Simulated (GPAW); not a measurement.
## CsBr (Pm-3m): changed settings of a GW run in GPAW

A base run on CsBr (Pm-3m), then changed inputs.

Main program and level: GPAW 26.7.0; LDA and many-body steps on it, plane waves.

The database entry behind the starting cell differs from later determinations by our own check (0.1 to 0.3 % short, probably kX units), so it need not match the best structure at ambient conditions.

### 1. The starting structure

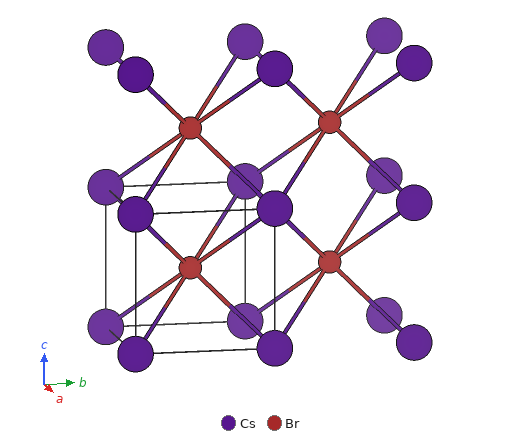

The cell as given, slightly off an axis (caesium purple, bromine red). 1×2×2 cells are drawn. Some periodic images of atoms are drawn too.

Coordinates:

```cif
data_structure
_symmetry_space_group_name_H-M 'Pm-3m'
_symmetry_Int_Tables_number 221
_cell_length_a 4.2860
_cell_length_b 4.2860
_cell_length_c 4.2860
_cell_angle_alpha 90.000
_cell_angle_beta 90.000
_cell_angle_gamma 90.000
_cell_volume 78.73
loop_
_atom_site_label
_atom_site_type_symbol
_atom_site_symmetry_multiplicity
_atom_site_Wyckoff_symbol
_atom_site_fract_x
_atom_site_fract_y
_atom_site_fract_z
_atom_site_occupancy
Cs1 Cs 1 a 0.00000 0.00000 0.00000 1
Br1 Br 1 b 0.50000 0.50000 0.50000 1
```

The cell and positions come from the Crystallography Open Database and are kept as given unless a step says otherwise. Spin-orbit coupling is left out unless a step names it.

### 2. Base

This step: GPAW 26.7.0; G0W0 on LDA, plane waves, PAW.

G0W0 replaces the xc potential by the self-energy, built once from these orbitals. Only a window of levels is corrected, while the sums run over the empty bands that the input names.

File run.py:

```python
import json
import numpy as np
from gpaw.mpi import world
from gpaw.response.g0w0 import G0W0

gw = G0W0('full.gpw',
    filename='gw',
    kpts=[0],
    bands=(6, 10),
    ecut=80,
    nbands=127,
    integrate_gamma='WS',
    ppa=True)
gw.calculate()
res = {mode: {k: v for k, v in r.items() if k != 'sigma_eskwn'}
       for mode, r in gw.all_results.items()}

if world.rank == 0:
    with open('result.json', 'w') as f:
        json.dump(res, f, default=lambda x: x.tolist())
```

The run is started by

```sh
$ mpirun -n 4 gpaw python run.py
```

Numbers of over 12 decimals in the logs are rounded to 6 here.

The log of the run:

```text
Using integrator: PointIntegrator
FrequencyGridDescriptor(from 0.000+0.000j to 0.000+27.211j eV, 2 points)
Nonperiodic BCs:  [False False False]
Using integrator: PointIntegrator
FrequencyGridDescriptor(from 0.000+0.000j to 0.000+27.211j eV, 2 points)
Nonperiodic BCs:  [False False False]
  ___  _ _ _
 |   || | | |
 | | || | | |
 |__ ||_____|
 |___|

BZ k-points: Symmetries present (total): 48

  [... matrices ...]
64 k-points: 4 x 4 x 4 Monkhorst-Pack grid + [1/8,1/8,1/8]
10 k-points in the irreducible part of the Brillouin zone
       k-points in crystal coordinates                weights
   0:     0.00000000    0.00000000    0.00000000          1/64
   1:     0.25000000    0.00000000    0.00000000          6/64
   2:     0.25000000    0.25000000    0.00000000         12/64
   3:     0.25000000    0.25000000    0.25000000          8/64
   4:     0.50000000    0.00000000    0.00000000          3/64
   5:     0.50000000    0.25000000    0.00000000         12/64
   6:     0.50000000    0.25000000    0.25000000         12/64
   7:     0.50000000    0.50000000    0.00000000          3/64
   8:     0.50000000    0.50000000    0.25000000          6/64
   9:     0.50000000    0.50000000    0.50000000          1/64

Distributing spins, k-points and bands (1 x 1 x 4) over 4 processes
Number of blocks: 1

Quasi particle states:
k-points (IBZ indices): [0]
Band range: (6, 10)
  [... matrices ...]
Computational parameters:
Plane wave cut-off: 80 eV
Number of bands: 127
Coulomb cutoff: None
Broadening: 0.1 eV

fxc modes: GW
Kernel: RPA
Using Godby-Needs plasmon-pole approximation:
  Fitting energy: i*E0, E0 = 1.000 Hartree
Summing all q:

Calculating screened Coulomb potential
No Coulomb truncation
FrequencyGridDescriptor(from 0.000+0.000j to 0.000+27.211j eV, 2 points)
Removing empty qpoint cache files...

Calculating chi0 body with:
    Ground state adapter containing:
    Number of spins: 1
    Number of kpoints: 64
    Number of irreducible kpoints: 10
    Number of completely occupied states: 8
    Number of partially occupied states: 8
    Occupied states memory: 1.130493 M / cpu

    Linear response parametrization:
    q_c: [0.0, 0.0, 0.0]
    Number of frequency points: 2
    Planewave cutoff: 80.0
    Number of bands: 127
    Number of planewaves: 123
    Broadening (eta): 1e-06
    comm.size: 4
    kncomm.size: 4
    blockcomm.size: 1

    Memory estimate of potentially large arrays:
        chi0_wGG: 0.461700 M / cpu
Integrating chi0 body.

Symmetries of q_c:
    Direct symmetries (Uq -> q): 48
    Indirect symmetries (TUq -> q): 0
In total 48 allowed symmetries.

  [... matrices ...]
10 groups of equivalent kpoints. 84.375% reduction.

Integral kind: response function
Integrating chi0 head and wings.

Symmetries of q_c:
    Direct symmetries (Uq -> q): 48
    Indirect symmetries (TUq -> q): 0
In total 48 allowed symmetries.

  [... matrices ...]
10 groups of equivalent kpoints. 84.375% reduction.

Integral kind: response function wings

Calculating chi0 body with:
    Ground state adapter containing:
    Number of spins: 1
    Number of kpoints: 64
    Number of irreducible kpoints: 10
    Number of completely occupied states: 8
    Number of partially occupied states: 8
    Occupied states memory: 1.130493 M / cpu

[... the further q-points ...]

Results:
f:      Occupation numbers
eps:     KS-eigenvalues [eV]
vxc:     KS vxc [eV]
exx:     Exact exchange [eV]
sigma:   Self-energies [eV]
dsigma:  Self-energy derivatives
Z:       Renormalization factors
qp:      QP-energies [eV]

k-point 0 (0): (0.000, 0.000, 0.000)                GW
band       f     eps     vxc     exx   sigma  dsigma       Z      qp
                                                                   GW
   6   1.000   1.970 -15.954 -19.451   2.059  -0.237   0.809   0.807
   7   1.000   1.970 -15.954 -19.451   2.059  -0.237   0.809   0.807
   8   0.000   6.106  -9.861  -5.364  -3.167  -0.164   0.859   7.249
   9   0.000   6.659  -8.452  -4.042  -3.176  -0.166   0.858   7.718
```

Run time: 20 s. Hardware: 4 MPI ranks of Arm Neoverse V2, shared host; peak memory 1.1 GiB.

Numbers from this step:

| Item | Value |
| --- | --- |
| G0W0 gap on the points computed | 6.442 eV |
| least direct G0W0 gap on the computed points | 6.442 eV |
| Z at the valence top | 0.8086 |
| Z at the conduction bottom | 0.8591 |
| starting gap on the mesh | 4.136 eV |
| k of the valence top | 0, 0, 0 |
| k of the conduction bottom | 0, 0, 0 |

The gap on the mesh goes from 4.14 eV to 6.44 eV, a correction of +2.31 eV.

### 3. Fit frequency of the plasmon pole

run.py: that of step 2 with these lines changed.

```diff
@@ -12,3 +12,4 @@
     integrate_gamma='WS',
-    ppa=True)
+    ppa=True,
+    E0=50.0)
 gw.calculate()
```

The run is started by

```sh
$ mpirun -n 4 gpaw python run.py
```

The log of the run:

```text
Using integrator: PointIntegrator
FrequencyGridDescriptor(from 0.000+0.000j to 0.000+50.000j eV, 2 points)
Nonperiodic BCs:  [False False False]
Using integrator: PointIntegrator
FrequencyGridDescriptor(from 0.000+0.000j to 0.000+50.000j eV, 2 points)
Nonperiodic BCs:  [False False False]
  ___  _ _ _
 |   || | | |
 | | || | | |
 |__ ||_____|
 |___|

BZ k-points: Symmetries present (total): 48

  [... matrices ...]
64 k-points: 4 x 4 x 4 Monkhorst-Pack grid + [1/8,1/8,1/8]
10 k-points in the irreducible part of the Brillouin zone
       k-points in crystal coordinates                weights
   0:     0.00000000    0.00000000    0.00000000          1/64
   1:     0.25000000    0.00000000    0.00000000          6/64
   2:     0.25000000    0.25000000    0.00000000         12/64
[...]
8:     0.50000000    0.50000000    0.25000000          6/64
   9:     0.50000000    0.50000000    0.50000000          1/64

Distributing spins, k-points and bands (1 x 1 x 4) over 4 processes
Number of blocks: 1

Quasi particle states:
k-points (IBZ indices): [0]
Band range: (6, 10)
  [... matrices ...]
Computational parameters:
Plane wave cut-off: 80 eV
Number of bands: 127
Coulomb cutoff: None
Broadening: 0.1 eV

fxc modes: GW
Kernel: RPA
Using Godby-Needs plasmon-pole approximation:
  Fitting energy: i*E0, E0 = 1.837 Hartree
Summing all q:

Calculating screened Coulomb potential
No Coulomb truncation
FrequencyGridDescriptor(from 0.000+0.000j to 0.000+50.000j eV, 2 points)
Removing empty qpoint cache files...

Calculating chi0 body with:
    Ground state adapter containing:
    Number of spins: 1
    Number of kpoints: 64
    Number of irreducible kpoints: 10
    Number of completely occupied states: 8
    Number of partially occupied states: 8
    Occupied states memory: 1.130493 M / cpu

    Linear response parametrization:
    q_c: [0.0, 0.0, 0.0]
    Number of frequency points: 2
    Planewave cutoff: 80.0
    Number of bands: 127
    Number of planewaves: 123
    Broadening (eta): 1e-06
    comm.size: 4
    kncomm.size: 4
    blockcomm.size: 1

    Memory estimate of potentially large arrays:
        chi0_wGG: 0.461700 M / cpu
Integrating chi0 body.

Symmetries of q_c:
    Direct symmetries (Uq -> q): 48
    Indirect symmetries (TUq -> q): 0
In total 48 allowed symmetries.

  [... matrices ...]
10 groups of equivalent kpoints. 84.375% reduction.

Integral kind: response function
Integrating chi0 head and wings.

Symmetries of q_c:
    Direct symmetries (Uq -> q): 48
    Indirect symmetries (TUq -> q): 0
In total 48 allowed symmetries.

  [... matrices ...]
10 groups of equivalent kpoints. 84.375% reduction.

Integral kind: response function wings

Calculating chi0 body with:
    Ground state adapter containing:
    Number of spins: 1
    Number of kpoints: 64
    Number of irreducible kpoints: 10
    Number of completely occupied states: 8
    Number of partially occupied states: 8
    Occupied states memory: 1.130493 M / cpu

[... the further q-points ...]

Results:
f:      Occupation numbers
eps:     KS-eigenvalues [eV]
vxc:     KS vxc [eV]
exx:     Exact exchange [eV]
sigma:   Self-energies [eV]
dsigma:  Self-energy derivatives
Z:       Renormalization factors
qp:      QP-energies [eV]

k-point 0 (0): (0.000, 0.000, 0.000)                GW
band       f     eps     vxc     exx   sigma  dsigma       Z      qp
                                                                   GW
   6   1.000   1.970 -15.954 -19.451   2.006  -0.217   0.822   0.744
   7   1.000   1.970 -15.954 -19.451   2.006  -0.217   0.822   0.744
   8   0.000   6.106  -9.861  -5.364  -3.205  -0.156   0.865   7.224
   9   0.000   6.659  -8.452  -4.042  -3.213  -0.157   0.864   7.694
```

Run time: 20 s. Hardware: 4 MPI ranks; peak memory 1.1 GiB.

Numbers from this step:

- G0W0 gap on the points computed: 6.479 eV
- least direct G0W0 gap on the computed points: 6.479 eV
- Z at the valence top: 0.8219
- Z at the conduction bottom: 0.8648
- starting gap on the mesh: 4.136 eV
- k of the valence top: 0, 0, 0
- k of the conduction bottom: 0, 0, 0

Against G0W0 in GPAW (4×4×4 mesh, 127 bands, screening to 80 eV, Godby-Needs plasmon pole), the gap moves by +0.038 eV.

### 4. Fewer bands

run.py: that of step 3 with these lines changed.

```diff
@@ -10,6 +10,5 @@
     ecut=80,
-    nbands=127,
+    nbands=12,
     integrate_gamma='WS',
-    ppa=True,
-    E0=50.0)
+    ppa=True)
 gw.calculate()
```

The run is started by

```sh
$ mpirun -n 4 gpaw python run.py
```

The log of the run:

```text
Using integrator: PointIntegrator
FrequencyGridDescriptor(from 0.000+0.000j to 0.000+27.211j eV, 2 points)
Nonperiodic BCs:  [False False False]
Using integrator: PointIntegrator
FrequencyGridDescriptor(from 0.000+0.000j to 0.000+27.211j eV, 2 points)
Nonperiodic BCs:  [False False False]
  ___  _ _ _
 |   || | | |
 | | || | | |
 |__ ||_____|
 |___|

BZ k-points: Symmetries present (total): 48

  [... matrices ...]
64 k-points: 4 x 4 x 4 Monkhorst-Pack grid + [1/8,1/8,1/8]
10 k-points in the irreducible part of the Brillouin zone
       k-points in crystal coordinates                weights
   0:     0.00000000    0.00000000    0.00000000          1/64
   1:     0.25000000    0.00000000    0.00000000          6/64
   2:     0.25000000    0.25000000    0.00000000         12/64
[...]
8:     0.50000000    0.50000000    0.25000000          6/64
   9:     0.50000000    0.50000000    0.50000000          1/64

Distributing spins, k-points and bands (1 x 1 x 4) over 4 processes
Number of blocks: 1

Quasi particle states:
k-points (IBZ indices): [0]
Band range: (6, 10)
  [... matrices ...]
Computational parameters:
Plane wave cut-off: 80 eV
Number of bands: 12
Coulomb cutoff: None
Broadening: 0.1 eV

fxc modes: GW
Kernel: RPA
Using Godby-Needs plasmon-pole approximation:
  Fitting energy: i*E0, E0 = 1.000 Hartree
Summing all q:

Calculating screened Coulomb potential
No Coulomb truncation
FrequencyGridDescriptor(from 0.000+0.000j to 0.000+27.211j eV, 2 points)
Removing empty qpoint cache files...

Calculating chi0 body with:
    Ground state adapter containing:
    Number of spins: 1
    Number of kpoints: 64
    Number of irreducible kpoints: 10
    Number of completely occupied states: 8
    Number of partially occupied states: 8
    Occupied states memory: 1.130493 M / cpu

    Linear response parametrization:
    q_c: [0.0, 0.0, 0.0]
    Number of frequency points: 2
    Planewave cutoff: 80.0
    Number of bands: 12
    Number of planewaves: 123
    Broadening (eta): 1e-06
    comm.size: 4
    kncomm.size: 4
    blockcomm.size: 1

    Memory estimate of potentially large arrays:
        chi0_wGG: 0.461700 M / cpu
Integrating chi0 body.

Symmetries of q_c:
    Direct symmetries (Uq -> q): 48
    Indirect symmetries (TUq -> q): 0
In total 48 allowed symmetries.

  [... matrices ...]
10 groups of equivalent kpoints. 84.375% reduction.

Integral kind: response function
Integrating chi0 head and wings.

Symmetries of q_c:
    Direct symmetries (Uq -> q): 48
    Indirect symmetries (TUq -> q): 0
In total 48 allowed symmetries.

  [... matrices ...]
10 groups of equivalent kpoints. 84.375% reduction.

Integral kind: response function wings

Calculating chi0 body with:
    Ground state adapter containing:
    Number of spins: 1
    Number of kpoints: 64
    Number of irreducible kpoints: 10
    Number of completely occupied states: 8
    Number of partially occupied states: 8
    Occupied states memory: 1.130493 M / cpu

[... the further q-points ...]

Results:
f:      Occupation numbers
eps:     KS-eigenvalues [eV]
vxc:     KS vxc [eV]
exx:     Exact exchange [eV]
sigma:   Self-energies [eV]
dsigma:  Self-energy derivatives
Z:       Renormalization factors
qp:      QP-energies [eV]

k-point 0 (0): (0.000, 0.000, 0.000)                GW
band       f     eps     vxc     exx   sigma  dsigma       Z      qp
                                                                   GW
   6   1.000   1.970 -15.954 -19.451   2.584  -0.198   0.834   1.208
   7   1.000   1.970 -15.954 -19.451   2.587  -0.198   0.834   1.210
   8   0.000   6.106  -9.861  -5.364  -1.432  -0.128   0.886   8.822
   9   0.000   6.659  -8.452  -4.042  -1.520  -0.133   0.883   9.210
```

Wall time 5.6 s (4 MPI ranks); peak memory 0.91 GiB; 22 s of CPU time.

Numbers from this step:

```
G0W0 gap on the points computed              : 7.612 eV
least direct G0W0 gap on the computed points : 7.612 eV
Z at the valence top                         : 0.8345
Z at the conduction bottom                   : 0.8863
starting gap on the mesh                     : 4.136 eV
k of the valence top                         : 0, 0, 0
k of the conduction bottom                   : 0, 0, 0
```

### 5. Treatment of q = 0

run.py: that of step 4 with these lines changed.

```diff
@@ -10,4 +10,4 @@
     ecut=80,
-    nbands=12,
-    integrate_gamma='WS',
+    nbands=127,
+    integrate_gamma='reciprocal',
     ppa=True)
```

The run is started by

```sh
$ mpirun -n 4 gpaw python run.py
```

The log of the run:

```text
Using integrator: PointIntegrator
FrequencyGridDescriptor(from 0.000+0.000j to 0.000+27.211j eV, 2 points)
Nonperiodic BCs:  [False False False]
Using integrator: PointIntegrator
FrequencyGridDescriptor(from 0.000+0.000j to 0.000+27.211j eV, 2 points)
Nonperiodic BCs:  [False False False]
  ___  _ _ _
 |   || | | |
 | | || | | |
 |__ ||_____|
 |___|

BZ k-points: Symmetries present (total): 48

  [... matrices ...]
64 k-points: 4 x 4 x 4 Monkhorst-Pack grid + [1/8,1/8,1/8]
10 k-points in the irreducible part of the Brillouin zone
[...]
Results:
f:      Occupation numbers
eps:     KS-eigenvalues [eV]
vxc:     KS vxc [eV]
exx:     Exact exchange [eV]
sigma:   Self-energies [eV]
dsigma:  Self-energy derivatives
Z:       Renormalization factors
qp:      QP-energies [eV]

k-point 0 (0): (0.000, 0.000, 0.000)                GW
band       f     eps     vxc     exx   sigma  dsigma       Z      qp
                                                                   GW
   6   1.000   1.970 -15.954 -19.451   2.018  -0.234   0.810   0.771
   7   1.000   1.970 -15.954 -19.451   2.018  -0.234   0.810   0.771
   8   0.000   6.106  -9.861  -5.364  -3.130  -0.162   0.861   7.283
   9   0.000   6.659  -8.452  -4.042  -3.130  -0.163   0.860   7.759
```

Run time: 20 s. Hardware: 4 MPI ranks; peak memory 1.1 GiB.

Numbers from this step:

```
G0W0 gap on the points computed              : 6.511 eV
least direct G0W0 gap on the computed points : 6.511 eV
starting gap on the mesh                     : 4.136 eV
k of the valence top                         : 0, 0, 0
k of the conduction bottom                   : 0, 0, 0
```

Against G0W0 in GPAW (4×4×4 mesh, 127 bands, screening to 80 eV, Godby-Needs plasmon pole), the gap moves by +0.070 eV.

### 6. Low response cutoff

run.py: that of step 5 with these lines changed.

```diff
@@ -9,5 +9,5 @@
     bands=(6, 10),
-    ecut=80,
+    ecut=30,
     nbands=127,
-    integrate_gamma='reciprocal',
+    integrate_gamma='WS',
     ppa=True)
```

The run is started by

```sh
$ mpirun -n 4 gpaw python run.py
```

The log of the run:

```text
Using integrator: PointIntegrator
FrequencyGridDescriptor(from 0.000+0.000j to 0.000+27.211j eV, 2 points)
Nonperiodic BCs:  [False False False]
Using integrator: PointIntegrator
FrequencyGridDescriptor(from 0.000+0.000j to 0.000+27.211j eV, 2 points)
Nonperiodic BCs:  [False False False]
  ___  _ _ _
 |   || | | |
 | | || | | |
 |__ ||_____|
 |___|

BZ k-points: Symmetries present (total): 48

  [... matrices ...]
64 k-points: 4 x 4 x 4 Monkhorst-Pack grid + [1/8,1/8,1/8]
10 k-points in the irreducible part of the Brillouin zone
       k-points in crystal coordinates                weights
   0:     0.00000000    0.00000000    0.00000000          1/64
   1:     0.25000000    0.00000000    0.00000000          6/64
   2:     0.25000000    0.25000000    0.00000000         12/64
[...]
8:     0.50000000    0.50000000    0.25000000          6/64
   9:     0.50000000    0.50000000    0.50000000          1/64

Distributing spins, k-points and bands (1 x 1 x 4) over 4 processes
Number of blocks: 1

Quasi particle states:
k-points (IBZ indices): [0]
Band range: (6, 10)
  [... matrices ...]
Computational parameters:
Plane wave cut-off: 30 eV
Number of bands: 127
Coulomb cutoff: None
Broadening: 0.1 eV

fxc modes: GW
Kernel: RPA
Using Godby-Needs plasmon-pole approximation:
  Fitting energy: i*E0, E0 = 1.000 Hartree
Summing all q:

Calculating screened Coulomb potential
No Coulomb truncation
FrequencyGridDescriptor(from 0.000+0.000j to 0.000+27.211j eV, 2 points)
Removing empty qpoint cache files...

Calculating chi0 body with:
    Ground state adapter containing:
    Number of spins: 1
    Number of kpoints: 64
    Number of irreducible kpoints: 10
    Number of completely occupied states: 8
    Number of partially occupied states: 8
    Occupied states memory: 1.130493 M / cpu

    Linear response parametrization:
    q_c: [0.0, 0.0, 0.0]
    Number of frequency points: 2
    Planewave cutoff: 30.0
    Number of bands: 127
    Number of planewaves: 27
    Broadening (eta): 1e-06
    comm.size: 4
    kncomm.size: 4
    blockcomm.size: 1

    Memory estimate of potentially large arrays:
        chi0_wGG: 0.022247 M / cpu
Integrating chi0 body.

Symmetries of q_c:
    Direct symmetries (Uq -> q): 48
    Indirect symmetries (TUq -> q): 0
In total 48 allowed symmetries.

  [... matrices ...]
10 groups of equivalent kpoints. 84.375% reduction.

Integral kind: response function
Integrating chi0 head and wings.

Symmetries of q_c:
    Direct symmetries (Uq -> q): 48
    Indirect symmetries (TUq -> q): 0
In total 48 allowed symmetries.

  [... matrices ...]
10 groups of equivalent kpoints. 84.375% reduction.

Integral kind: response function wings

Calculating chi0 body with:
    Ground state adapter containing:
    Number of spins: 1
    Number of kpoints: 64
    Number of irreducible kpoints: 10
    Number of completely occupied states: 8
    Number of partially occupied states: 8
    Occupied states memory: 1.130493 M / cpu

[... the further q-points ...]

Results:
f:      Occupation numbers
eps:     KS-eigenvalues [eV]
vxc:     KS vxc [eV]
exx:     Exact exchange [eV]
sigma:   Self-energies [eV]
dsigma:  Self-energy derivatives
Z:       Renormalization factors
qp:      QP-energies [eV]

k-point 0 (0): (0.000, 0.000, 0.000)                GW
band       f     eps     vxc     exx   sigma  dsigma       Z      qp
                                                                   GW
   6   1.000   1.970 -15.954 -19.451   2.330  -0.221   0.819   1.015
   7   1.000   1.970 -15.954 -19.451   2.330  -0.221   0.819   1.015
   8   0.000   6.106  -9.861  -5.364  -3.267  -0.164   0.859   7.163
   9   0.000   6.659  -8.452  -4.042  -3.199  -0.165   0.858   7.699
```

Run time: 17 s. Hardware: 4 MPI ranks; peak memory 0.98 GiB; 66 s of CPU time.

Numbers from this step:

| Item | Value |
| --- | --- |
| G0W0 gap on the points computed | 6.149 eV |
| least direct G0W0 gap on the computed points | 6.149 eV |
| Z at the valence top | 0.8188 |
| Z at the conduction bottom | 0.8593 |
| starting gap on the mesh | 4.136 eV |
| k of the valence top | 0, 0, 0 |
| k of the conduction bottom | 0, 0, 0 |

(Part 1 of 2 ends here.)

[Paths, hosts, dates, memory and timing lines, banners, echoed tables and standing remarks are left out of the program output.]

[Logs are printed without paths, hosts, clocks, repeated set-up lines and the standing remarks that a program may print on its own settings, such as how far it seeks lower states.]

[Runs of the session that timed out or met a known fault of the program may be left out.]

[Hosts, paths, dates, database ids (printed as entryN), source tags and the programs' standing remarks are cut or masked in the printed files.]
